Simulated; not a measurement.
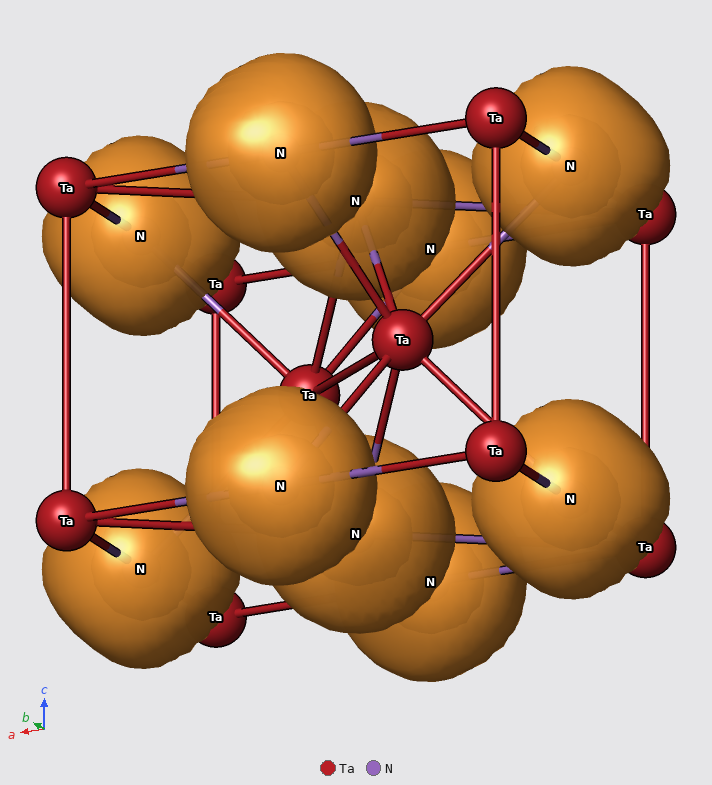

*TaN. Isosurface of the ELF at 0.7 (orange), seen at an oblique angle. Core shells and regions of very low density are left out. Sticks mark near contacts.*

Space group P6/mmm.

Method: Kohn-Sham DFT of a periodic cell, PBE with D3(BJ), built-in PAW.

In a PAW calculation such maps are meaningful between the atoms, not at the nuclei.

### What do the ELF domains correspond to?

The surface consists of three regions wrapped around N (the valence shell of each), counted in one cell of 6 atoms. Regions shared between cells count once. Profiles from the grid: Ta–N (2.09 Å): the ELF peaks at about 0.85 in the valence shell of N, 0.6 Å from its nucleus, and is about 0.25 at the midpoint; no localised pair shows between them. Ta–Ta (2.92 Å): the ELF is about 0.15 at the midpoint (no localised pair shows between them).

The PBE+D3(BJ) cell relaxation behind this (6 atoms in its input) needed 27 s of wall time on 2 threads of Intel Xeon at 2.7 GHz, with a peak memory of 0.42 GiB. The host was shared, so the time is rough. The program was a development build.
